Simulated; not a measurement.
**Run report: ZnSe2, geometry relaxation (part 1 of 2)**

System: ZnSe2 (12 atoms in the cell).
Method: DFT PBEsol, scalar-relativistic, plane waves, PAW, no spin polarisation.

The structure derives from a Materials Project entry. It belongs to a series of runs on one base structure; here: atom 5 moved 0.75 A; relaxed back.

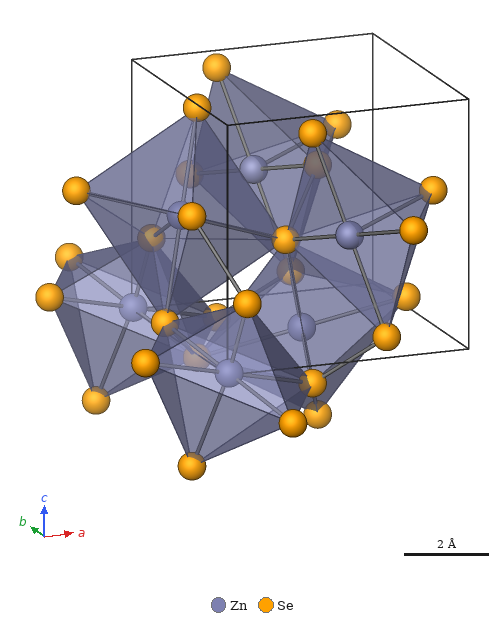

The starting structure (polyhedral view of the cell of the calculation, seen slightly off an axis; polyhedra are completed across the faces of the cell).

**Input**
```yaml
crystal:
  lattice:
    - [6.2392186622, 0.0, 0.0]
    - [0.0, 6.2392186622, 0.0]
    - [0.0, 0.0, 6.2392186622]
  atoms:
    - { symbol: Zn, position: [0.5071648988, 0.5017039914, 0.0067901794] }
    - { symbol: Zn, position: [0.5071648988, 0.0017039914, 0.5067901794] }
    - { symbol: Zn, position: [0.0071648988, 0.5017039914, 0.5067901794] }
    - { symbol: Zn, position: [0.0071648988, 0.0017039914, 0.0067901794] }
    - { symbol: Se, position: [0.0311490665, 0.8712931412, 0.3153450735] }
    - { symbol: Se, position: [0.8972019452, 0.3917410378, 0.116753133] }
    - { symbol: Se, position: [0.3972019452, 0.111666945, 0.8968272258] }
    - { symbol: Se, position: [0.6171278524, 0.611666945, 0.616753133] }
    - { symbol: Se, position: [0.8972019452, 0.111666945, 0.616753133] }
    - { symbol: Se, position: [0.1171278524, 0.611666945, 0.8968272258] }
    - { symbol: Se, position: [0.6171278524, 0.8917410378, 0.116753133] }
    - { symbol: Se, position: [0.3972019452, 0.3917410378, 0.3968272258] }
basis:
  ecutwfc: 420
kpoints:
  mp_grid: { grid: [4, 4, 4] }
hamiltonian:
  xc: pbesol
scf:
  occupations: { method: gaussian, width: 0.05 }
output:
  forces: true
  stress: true
  eigenvalues: true
relax:
  adjacent_minimum: "off"
  f_tol: 0.01
  max_steps: 80
  cell: { stress_tol: 0.1 }
```

Machine: 2 threads of Intel Xeon (Granite Rapids), 32 GiB of memory available, shared host.

Command:
```bash
dft run input.yaml --threads 2 --pin off --max-ram 5120MiB --backend cpu --events-out ev --progress --plain --runs-dir out
```

**What the program printed**
```
Engine: dft, x86_64-unknown-linux-gnu
Pseudopotentials: kind: paw
Pseudopotential: Zn, paw, valence charge 12, recommended cutoff 420 eV (normal), Zn.paw
Pseudopotential: Se, paw, valence charge 16, recommended cutoff 420 eV (normal), Se.paw
Functional definition: PBEsol
  exchange = pbesol_x
  correlation = pbesol_c
Crystal: 12 atoms, lattice volume = 242.879 Å³
Basis set: ecut = 420 eV, 4729 PW (Γ), exchange–correlation on 90×90×90 points (8 copies of the dense FFT grid, shifted against one another)
Bands: 106, of which v1, the nominal top of the filled ones, is band 88 counted from 1 (87 counted from 0)
Symmetry: 1 space group operations
Space group: P1 (ITA 1), of the structure as read, at distance tolerance 6.2e-5 Å
k-points: 36 of 64 (time reversal used)
Non-local potential: Zn, projectors of the file, l = 0: 2, l = 1: 2, l = 2: 3, l = 3: 1
Non-local potential: Se, projectors of the file, l = 0: 2, l = 1: 2, l = 2: 3, l = 3: 1
PAW form: soft (Blöchl's): semilocal exchange-correlation on the pseudo side does not see the compensation charge
PAW frozen core: Zn, regenerated for the run's functional, and the local potential with it (the file was generated under x = pbe(κ = 0.804, μ = 0.2195149727645171), c = pbe(β = 0.06672455060314922))
PAW frozen core: Se, regenerated for the run's functional, and the local potential with it (the file was generated under x = pbe(κ = 0.804, μ = 0.2195149727645171), c = pbe(β = 0.06672455060314922))
PAW one-centre angular grid: Zn, 590 points (default); XC on 64 Gauss nodes
PAW one-centre angular grid: Se, 590 points (default); XC on 64 Gauss nodes
Initial density: superposition of atomic densities (neutral atoms: chi_scale 0, normalization atom), corrected by the library's trained network
Initial wavefunctions: pseudopotential atomic-orbital guess
Functional: x = pbesol(κ = 0.804, μ = 0.12345679012345678), c = pbesol(β = 0.046)
SCF iter   1: F=—  HF=-56519.770906 eV  |F-HF|=—  |Δ(HF+E_count)|=         —  Δρ=3.42e-3  dr2=3.48e-2  ethr=1.77e-3  ⟨swp⟩=6.0  Hψ=14530  notcnv=0  defer=50
preconditioner: auto → Resta (q_TF=auto, 2.586 Å⁻¹)  ε∞=5.7  [insulator: Δε(μ)=0.268 eV  Ē_g=10.816 eV  σ=0.050 eV  W_gap=1.00  n_scr=80 (ndim 8)  ℏωp=23.3 eV  f_vac=0.010  D(μ)=0.00/eV (n_scr^D=0)  ε∞_Penn≈5.7]
SCF iter   2: F=—  HF=-56519.759617 eV  |F-HF|=—  |Δ(HF+E_count)|=   1.13e-2  Δρ=1.69e-3  dr2=9.73e-3  ethr=1.98e-5  ⟨swp⟩=2.4  Hψ=6925  notcnv=0  defer=271
SCF iter   3: F=—  HF=-56519.758203 eV  |F-HF|=—  |Δ(HF+E_count)|=   1.41e-3  Δρ=1.08e-3  dr2=2.52e-3  ethr=5.53e-6  ⟨swp⟩=2.0  Hψ=5023  notcnv=0  defer=271
SCF iter   4: F=—  HF=-56519.757473 eV  |F-HF|=—  |Δ(HF+E_count)|=   7.30e-4  Δρ=3.51e-4  dr2=3.23e-4  ethr=1.43e-6  ⟨swp⟩=2.0  Hψ=4851  notcnv=0  defer=271
SCF iter   5: F=—  HF=-56519.757473 eV  |F-HF|=—  |Δ(HF+E_count)|=   5.80e-7  Δρ=1.20e-4  dr2=3.91e-5  ethr=1.84e-7  ⟨swp⟩=2.0  Hψ=5138  notcnv=0  defer=271
SCF iter   6: F=—  HF=-56519.757452 eV  |F-HF|=—  |Δ(HF+E_count)|=   2.09e-5  Δρ=6.48e-5  dr2=7.61e-6  ethr=2.22e-8  ⟨swp⟩=2.0  Hψ=5214  notcnv=0  defer=271
SCF iter   7: F=—  HF=-56519.757449 eV  |F-HF|=—  |Δ(HF+E_count)|=   3.01e-6  Δρ=2.37e-5  dr2=1.00e-6  ethr=4.32e-9  ⟨swp⟩=2.0  Hψ=6332  notcnv=0  defer=271
SCF iter   8: F=—  HF=-56519.757450 eV  |F-HF|=—  |Δ(HF+E_count)|=   2.22e-7  Δρ=8.67e-6  dr2=1.79e-7  ethr=5.71e-10  ⟨swp⟩=2.1  Hψ=5017  notcnv=0  defer=271
SCF iter   9: F=-56519.757450 eV  HF=-56519.757450 eV  |F-HF|=1.00e-8  |Δ(HF+E_count)|=   2.72e-9  Δρ=2.82e-6  dr2=1.85e-8  ethr=5.68e-11  ⟨swp⟩=10.1  Hψ=19785  notcnv=0
SCF 1 converged in 9 iterations: F = -56519.757450 eV  dr2 = 1.85e-8
  greatest PAW one-centre occupation: 1.000 electrons in one spin orbital (limit 2), on the Se atom at site 4 (counted from 0), in its partial waves of l = 2
relax step   1: F+E_penalty+E_count = -56519.75744970 eV  Δ(F+E_penalty+E_count) = +0.000e0 eV  max|allowed force component| = 5.528e0 eV/Å  Δτ_max = 0.0000 Å  P = +2.413 GPa  Ω = 242.879 Å³  (9 SCF iters, dr2 threshold 1.00e-7 eV, accepted)
Crystal: 12 atoms, lattice volume = 244.678 Å³
Basis set: ecut = 420 eV, 4799 PW (Γ), exchange–correlation on 90×90×90 points (8 copies of the dense FFT grid, shifted against one another)
Initial density: handed on by an earlier stage of this run
Initial wavefunctions: those handed on with the density
iter 1 solved again at ethr=5.63e-5 eV; its pass at ethr=3.10e-3 eV (dr2=9.91e-2 eV) is discarded
SCF iter   1: F=—  HF=-56520.782655 eV  |F-HF|=—  |Δ(HF+E_count)|=         —  Δρ=6.96e-3  dr2=9.66e-2  ethr=5.63e-5  ⟨swp⟩=2.4  Hψ=17671  notcnv=0
preconditioner: auto → Resta (q_TF=auto, 2.583 Å⁻¹)  ε∞=5.6  [insulator: Δε(μ)=0.504 eV  Ē_g=10.801 eV  σ=0.050 eV  W_gap=1.00  n_scr=80 (ndim 8)  ℏωp=23.3 eV  f_vac=0.004  D(μ)=0.00/eV (n_scr^D=0)  ε∞_Penn≈5.6]
SCF iter   2: F=—  HF=-56520.757129 eV  |F-HF|=—  |Δ(HF+E_count)|=   2.55e-2  Δρ=3.38e-3  dr2=2.22e-2  ethr=5.49e-5  ⟨swp⟩=2.1  Hψ=5908  notcnv=0
SCF iter   3: F=—  HF=-56520.751918 eV  |F-HF|=—  |Δ(HF+E_count)|=   5.21e-3  Δρ=1.39e-3  dr2=3.25e-3  ethr=1.26e-5  ⟨swp⟩=2.1  Hψ=7132  notcnv=0
SCF iter   4: F=—  HF=-56520.750475 eV  |F-HF|=—  |Δ(HF+E_count)|=   1.44e-3  Δρ=4.98e-4  dr2=5.06e-4  ethr=1.85e-6  ⟨swp⟩=2.0  Hψ=5713  notcnv=0
SCF iter   5: F=—  HF=-56520.750451 eV  |F-HF|=—  |Δ(HF+E_count)|=   2.42e-5  Δρ=1.53e-4  dr2=6.47e-5  ethr=2.88e-7  ⟨swp⟩=2.0  Hψ=7106  notcnv=0
SCF iter   6: F=—  HF=-56520.750431 eV  |F-HF|=—  |Δ(HF+E_count)|=   2.05e-5  Δρ=4.93e-5  dr2=7.82e-6  ethr=3.68e-8  ⟨swp⟩=2.0  Hψ=6254  notcnv=0
SCF iter   7: F=-56520.750433 eV  HF=-56520.750433 eV  |F-HF|=5.10e-7  |Δ(HF+E_count)|=   2.52e-6  Δρ=1.94e-5  dr2=8.60e-7  ethr=6.82e-10  ⟨swp⟩=7.7  Hψ=18160  notcnv=0
SCF 2 converged in 7 iterations: F = -56520.750433 eV  dr2 = 8.60e-7
  greatest PAW one-centre occupation: 1.000 electrons in one spin orbital (limit 2), on the Se atom at site 10 (counted from 0), in its partial waves of l = 2
relax step   2: F+E_penalty+E_count = -56520.75043263 eV  Δ(F+E_penalty+E_count) = -9.930e-1 eV  max|allowed force component| = 2.278e0 eV/Å  Δτ_max = 0.1943 Å  P = +0.437 GPa  Ω = 244.678 Å³  energy of the carried Pulay correction = -5.487e-4 eV  (7 SCF iters, dr2 threshold 1.20e-6 eV, accepted)
Crystal: 12 atoms, lattice volume = 243.745 Å³
Basis set: ecut = 420 eV, 4787 PW (Γ), exchange–correlation on 90×90×90 points (8 copies of the dense FFT grid, shifted against one another)
iter 1 solved again at ethr=3.89e-5 eV; its pass at ethr=3.10e-3 eV (dr2=6.85e-2 eV) is discarded
SCF iter   1: F=—  HF=-56521.147540 eV  |F-HF|=—  |Δ(HF+E_count)|=         —  Δρ=5.90e-3  dr2=6.79e-2  ethr=3.89e-5  ⟨swp⟩=2.3  Hψ=14731  notcnv=0
preconditioner: auto → Resta (q_TF=auto, 2.584 Å⁻¹)  ε∞=5.6  [insulator: Δε(μ)=0.589 eV  Ē_g=10.818 eV  σ=0.050 eV  W_gap=1.00  n_scr=80 (ndim 8)  ℏωp=23.3 eV  f_vac=0.002  D(μ)=0.00/eV (n_scr^D=0)  ε∞_Penn≈5.6]
SCF iter   2: F=—  HF=-56521.129604 eV  |F-HF|=—  |Δ(HF+E_count)|=   1.79e-2  Δρ=3.05e-3  dr2=1.79e-2  ethr=3.86e-5  ⟨swp⟩=2.1  Hψ=6804  notcnv=0
SCF iter   3: F=—  HF=-56521.125070 eV  |F-HF|=—  |Δ(HF+E_count)|=   4.53e-3  Δρ=8.94e-4  dr2=1.46e-3  ethr=1.02e-5  ⟨swp⟩=2.1  Hψ=6948  notcnv=0
SCF iter   4: F=—  HF=-56521.124535 eV  |F-HF|=—  |Δ(HF+E_count)|=   5.35e-4  Δρ=4.50e-4  dr2=3.76e-4  ethr=8.28e-7  ⟨swp⟩=2.0  Hψ=6955  notcnv=0
SCF iter   5: F=—  HF=-56521.124447 eV  |F-HF|=—  |Δ(HF+E_count)|=   8.78e-5  Δρ=1.33e-4  dr2=5.41e-5  ethr=2.13e-7  ⟨swp⟩=2.0  Hψ=5258  notcnv=0
SCF iter   6: F=—  HF=-56521.124429 eV  |F-HF|=—  |Δ(HF+E_count)|=   1.79e-5  Δρ=4.73e-5  dr2=6.76e-6  ethr=3.07e-8  ⟨swp⟩=2.0  Hψ=6984  notcnv=0
SCF iter   7: F=-56521.124431 eV  HF=-56521.124432 eV  |F-HF|=2.43e-7  |Δ(HF+E_count)|=   2.47e-6  Δρ=1.63e-5  dr2=6.59e-7  ethr=6.82e-10  ⟨swp⟩=6.2  Hψ=16892  notcnv=0
SCF 3 converged in 7 iterations: F = -56521.124431 eV  dr2 = 6.59e-7
relax step   3: F+E_penalty+E_count = -56521.12443138 eV  Δ(F+E_penalty+E_count) = -3.740e-1 eV  max|allowed force component| = 1.045e0 eV/Å  Δτ_max = 0.1947 Å  P = +0.212 GPa  Ω = 243.745 Å³  energy of the carried Pulay correction = -2.644e-4 eV  (7 SCF iters, dr2 threshold 1.20e-6 eV, accepted)
Crystal: 12 atoms, lattice volume = 242.842 Å³
Basis set: ecut = 420 eV, 4743 PW (Γ), exchange–correlation on 90×90×90 points (8 copies of the dense FFT grid, shifted against one another)
iter 1 solved again at ethr=5.01e-5 eV; its pass at ethr=3.10e-3 eV (dr2=8.81e-2 eV) is discarded
SCF iter   1: F=—  HF=-56521.349890 eV  |F-HF|=—  |Δ(HF+E_count)|=         —  Δρ=7.55e-3  dr2=8.99e-2  ethr=5.01e-5  ⟨swp⟩=2.6  Hψ=14848  notcnv=0
preconditioner: auto → Resta (q_TF=auto, 2.586 Å⁻¹)  ε∞=5.6  [insulator: Δε(μ)=0.673 eV  Ē_g=10.830 eV  σ=0.050 eV  W_gap=1.00  n_scr=80 (ndim 8)  ℏωp=23.3 eV  f_vac=0.001  D(μ)=0.00/eV (n_scr^D=0)  ε∞_Penn≈5.6]
SCF iter   2: F=—  HF=-56521.322533 eV  |F-HF|=—  |Δ(HF+E_count)|=   2.74e-2  Δρ=3.78e-3  dr2=2.29e-2  ethr=5.01e-5  ⟨swp⟩=2.1  Hψ=6312  notcnv=0
SCF iter   3: F=—  HF=-56521.316110 eV  |F-HF|=—  |Δ(HF+E_count)|=   6.42e-3  Δρ=9.35e-4  dr2=1.45e-3  ethr=1.30e-5  ⟨swp⟩=2.3  Hψ=7538  notcnv=0
SCF iter   4: F=—  HF=-56521.315646 eV  |F-HF|=—  |Δ(HF+E_count)|=   4.64e-4  Δρ=4.89e-4  dr2=4.09e-4  ethr=8.24e-7  ⟨swp⟩=2.0  Hψ=6760  notcnv=0
SCF iter   5: F=—  HF=-56521.315561 eV  |F-HF|=—  |Δ(HF+E_count)|=   8.48e-5  Δρ=1.59e-4  dr2=6.43e-5  ethr=2.32e-7  ⟨swp⟩=2.0  Hψ=6016  notcnv=0
SCF iter   6: F=—  HF=-56521.315543 eV  |F-HF|=—  |Δ(HF+E_count)|=   1.80e-5  Δρ=5.18e-5  dr2=7.75e-6  ethr=3.66e-8  ⟨swp⟩=2.0  Hψ=6984  notcnv=0
SCF iter   7: F=-56521.315544 eV  HF=-56521.315545 eV  |F-HF|=2.92e-7  |Δ(HF+E_count)|=   1.41e-6  Δρ=1.52e-5  dr2=6.04e-7  ethr=6.82e-10  ⟨swp⟩=6.8  Hψ=17389  notcnv=0
SCF 4 converged in 7 iterations: F = -56521.315544 eV  dr2 = 6.04e-7
relax step   4: F+E_penalty+E_count = -56521.31554437 eV  Δ(F+E_penalty+E_count) = -1.911e-1 eV  max|allowed force component| = 4.528e-1 eV/Å  Δτ_max = 0.2000 Å  P = +0.077 GPa  Ω = 242.842 Å³  energy of the carried Pulay correction = +1.135e-5 eV  (7 SCF iters, dr2 threshold 1.20e-6 eV, accepted)
Crystal: 12 atoms, lattice volume = 242.820 Å³
iter 1 solved again at ethr=1.66e-5 eV; its pass at ethr=3.10e-3 eV (dr2=2.91e-2 eV) is discarded
SCF iter   1: F=—  HF=-56521.362685 eV  |F-HF|=—  |Δ(HF+E_count)|=         —  Δρ=4.36e-3  dr2=2.94e-2  ethr=1.66e-5  ⟨swp⟩=2.3  Hψ=15030  notcnv=0
preconditioner: auto → Resta (q_TF=auto, 2.586 Å⁻¹)  ε∞=5.7  [insulator: Δε(μ)=0.712 eV  Ē_g=10.818 eV  σ=0.050 eV  W_gap=1.00  n_scr=80 (ndim 8)  ℏωp=23.3 eV  f_vac=0.001  D(μ)=0.00/eV (n_scr^D=0)  ε∞_Penn≈5.7]
SCF iter   2: F=—  HF=-56521.353686 eV  |F-HF|=—  |Δ(HF+E_count)|=   9.00e-3  Δρ=2.16e-3  dr2=7.20e-3  ethr=1.66e-5  ⟨swp⟩=2.1  Hψ=5621  notcnv=0
SCF iter   3: F=—  HF=-56521.351695 eV  |F-HF|=—  |Δ(HF+E_count)|=   1.99e-3  Δρ=4.98e-4  dr2=3.79e-4  ethr=4.09e-6  ⟨swp⟩=2.2  Hψ=7511  notcnv=0
SCF iter   4: F=—  HF=-56521.351570 eV  |F-HF|=—  |Δ(HF+E_count)|=   1.26e-4  Δρ=2.76e-4  dr2=1.31e-4  ethr=2.16e-7  ⟨swp⟩=2.0  Hψ=5271  notcnv=0
SCF iter   5: F=—  HF=-56521.351544 eV  |F-HF|=—  |Δ(HF+E_count)|=   2.57e-5  Δρ=1.07e-4  dr2=2.52e-5  ethr=7.45e-8  ⟨swp⟩=2.0  Hψ=4959  notcnv=0
SCF iter   6: F=—  HF=-56521.351539 eV  |F-HF|=—  |Δ(HF+E_count)|=   4.45e-6  Δρ=2.93e-5  dr2=2.13e-6  ethr=1.43e-8  ⟨swp⟩=2.0  Hψ=6895  notcnv=0
SCF iter   7: F=-56521.351539 eV  HF=-56521.351539 eV  |F-HF|=5.66e-9  |Δ(HF+E_count)|=   1.81e-7  Δρ=6.97e-6  dr2=1.39e-7  ethr=6.82e-10  ⟨swp⟩=6.5  Hψ=16687  notcnv=0
SCF 5 converged in 7 iterations: F = -56521.351539 eV  dr2 = 1.39e-7
  greatest PAW one-centre occupation: 1.000 electrons in one spin orbital (limit 2), on the Se atom at site 9 (counted from 0), in its partial waves of l = 2
relax step   5: F+E_penalty+E_count = -56521.35153929 eV  Δ(F+E_penalty+E_count) = -3.599e-2 eV  max|allowed force component| = 1.091e-2 eV/Å  Δτ_max = 0.1026 Å  P = +0.006 GPa  Ω = 242.820 Å³  energy of the carried Pulay correction = +1.809e-5 eV  (7 SCF iters, dr2 threshold 1.20e-6 eV, accepted)
Crystal: 12 atoms, lattice volume = 242.841 Å³
iter 1 solved again at ethr=8.05e-8 eV; its pass at ethr=3.10e-3 eV (dr2=1.42e-4 eV) is discarded
SCF iter   1: F=—  HF=-56521.351746 eV  |F-HF|=—  |Δ(HF+E_count)|=         —  Δρ=3.00e-4  dr2=1.51e-4  ethr=8.05e-8  ⟨swp⟩=2.0  Hψ=14447  notcnv=0
preconditioner: auto → Resta (q_TF=auto, 2.586 Å⁻¹)  ε∞=5.7  [insulator: Δε(μ)=0.720 eV  Ē_g=10.814 eV  σ=0.050 eV  W_gap=1.00  n_scr=80 (ndim 8)  ℏωp=23.3 eV  f_vac=0.000  D(μ)=0.00/eV (n_scr^D=0)  ε∞_Penn≈5.7]
SCF iter   2: F=—  HF=-56521.351703 eV  |F-HF|=—  |Δ(HF+E_count)|=   4.30e-5  Δρ=1.47e-4  dr2=3.32e-5  ethr=8.05e-8  ⟨swp⟩=2.0  Hψ=4629  notcnv=0
SCF iter   3: F=—  HF=-56521.351692 eV  |F-HF|=—  |Δ(HF+E_count)|=   1.08e-5  Δρ=2.09e-5  dr2=9.36e-7  ethr=1.89e-8  ⟨swp⟩=2.0  Hψ=5247  notcnv=0
SCF iter   4: F=—  HF=-56521.351659 eV  |F-HF|=—  |Δ(HF+E_count)|=   3.31e-5  Δρ=1.61e-5  dr2=4.40e-7  ethr=5.32e-10  ⟨swp⟩=2.0  Hψ=6984  notcnv=0
SCF iter   5: F=—  HF=-56521.351659 eV  |F-HF|=—  |Δ(HF+E_count)|=   2.68e-7  Δρ=4.36e-6  dr2=3.47e-8  ethr=2.50e-10  ⟨swp⟩=2.2  Hψ=6809  notcnv=0
SCF iter   6: F=-56521.351659 eV  HF=-56521.351659 eV  |F-HF|=1.94e-9  |Δ(HF+E_count)|=   1.04e-8  Δρ=1.44e-6  dr2=6.10e-9  ethr=4.23e-12  ⟨swp⟩=5.9  Hψ=16618  notcnv=0
SCF 6 converged in 6 iterations: F = -56521.351659 eV  dr2 = 6.10e-9
relax step   6: F+E_penalty+E_count = -56521.35165863 eV  Δ(F+E_penalty+E_count) = -1.193e-4 eV  max|allowed force component| = 4.463e-4 eV/Å  Δτ_max = 0.0037 Å  P = +0.001 GPa  Ω = 242.841 Å³  energy of the carried Pulay correction = +1.160e-5 eV  (6 SCF iters, dr2 threshold 7.44e-9 eV, accepted)
Initial wavefunctions: pseudopotential atomic-orbital guess (no wavefunctions were taken with the density)
iter 1 solved again at ethr=2.54e-8 eV; its pass at ethr=3.10e-3 eV (dr2=4.46e-5 eV) is discarded
SCF iter   1: F=—  HF=-56521.351637 eV  |F-HF|=—  |Δ(HF+E_count)|=         —  Δρ=1.75e-6  dr2=6.35e-9  ethr=2.54e-8  ⟨swp⟩=3.1  Hψ=26000  notcnv=0
SCF iter   2: F=—  HF=-56521.351601 eV  |F-HF|=—  |Δ(HF+E_count)|=   3.57e-5  Δρ=1.83e-6  dr2=5.24e-9  ethr=3.61e-12  ⟨swp⟩=2.9  Hψ=7990  notcnv=0
SCF iter   3: F=—  HF=-56521.351601 eV  |F-HF|=—  |Δ(HF+E_count)|=  4.37e-10  Δρ=6.56e-7  dr2=1.09e-9  ethr=2.98e-12  ⟨swp⟩=2.0  Hψ=4715  notcnv=0
SCF iter   4: F=-56521.351601 eV  HF=-56521.351601 eV  |F-HF|=5.82e-11  |Δ(HF+E_count)|=  2.33e-10  Δρ=2.12e-7  dr2=1.37e-10  ethr=1.00e-12  ⟨swp⟩=5.2  Hψ=14598  notcnv=0
SCF 7 converged in 4 iterations: F = -56521.351601 eV  dr2 = 1.37e-10
relax step   7: F+E_penalty+E_count = -56521.35160094 eV  Δ(F+E_penalty+E_count) = +5.769e-5 eV  max|allowed force component| = 4.366e-4 eV/Å  Δτ_max = 0.0000 Å  P = +0.000 GPa  Ω = 242.841 Å³  stress off target by 1.68e-3 GPa  SCF on the basis re-selected at this cell (its energy is not comparable with the rows above)  (4 SCF iters)
```

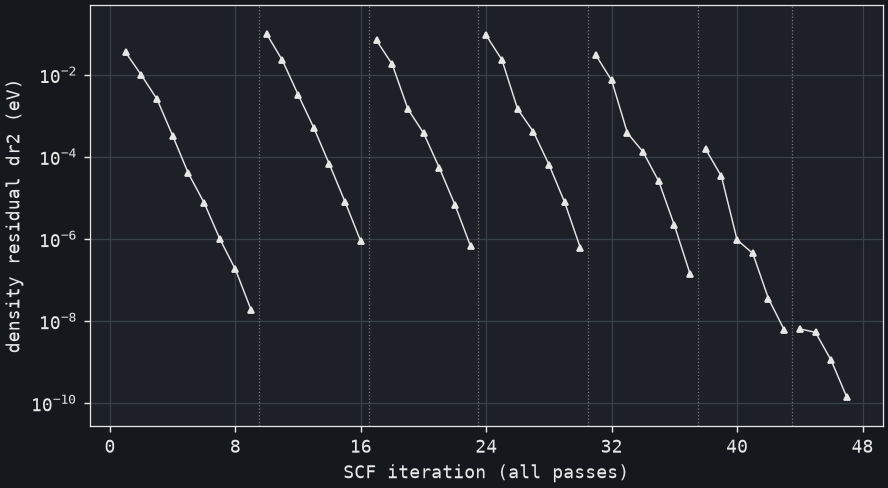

Convergence of the self-consistent field: density residual dr2 against the SCF iteration. The dotted lines part the SCF passes of the relaxation: geometry steps, rejected trials and re-solves on a re-selected basis. The 7 passes take 4 to 9 iterations each, 47 in all.

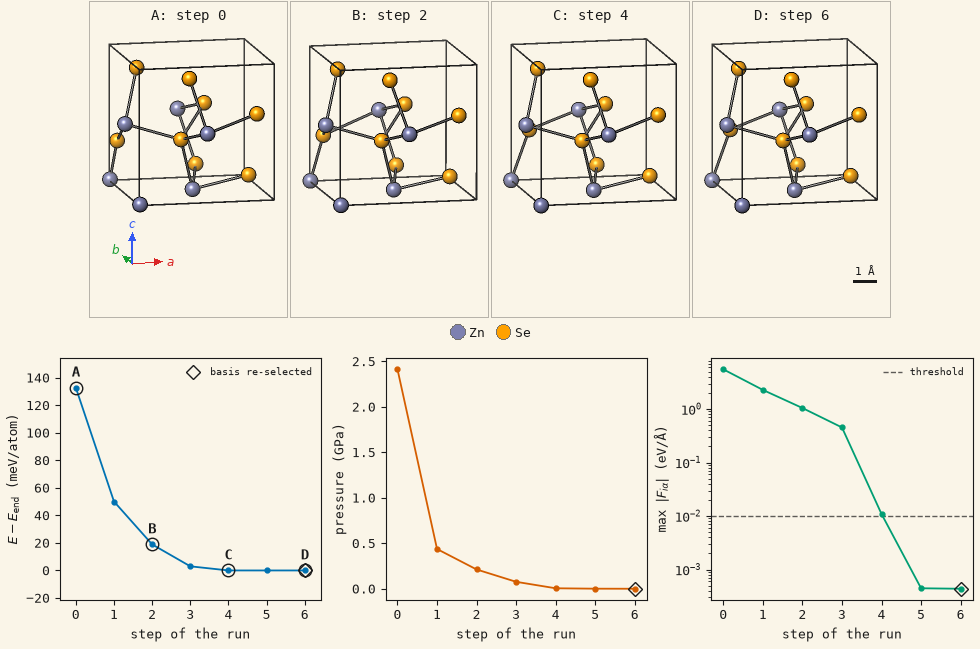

Frames of the relaxation (ball-and-stick view of the cell of the calculation, seen slightly off an axis) above the curves, on which the letters mark them (the first geometry is step 0 here and step 1 in the log).

The PBEsol cell relaxation behind this (12 atoms in its input) took 2.7 min on 2 threads of Intel Xeon 6975P-C (Granite Rapids). The machine was shared, so the time is rough. The program was a development build.
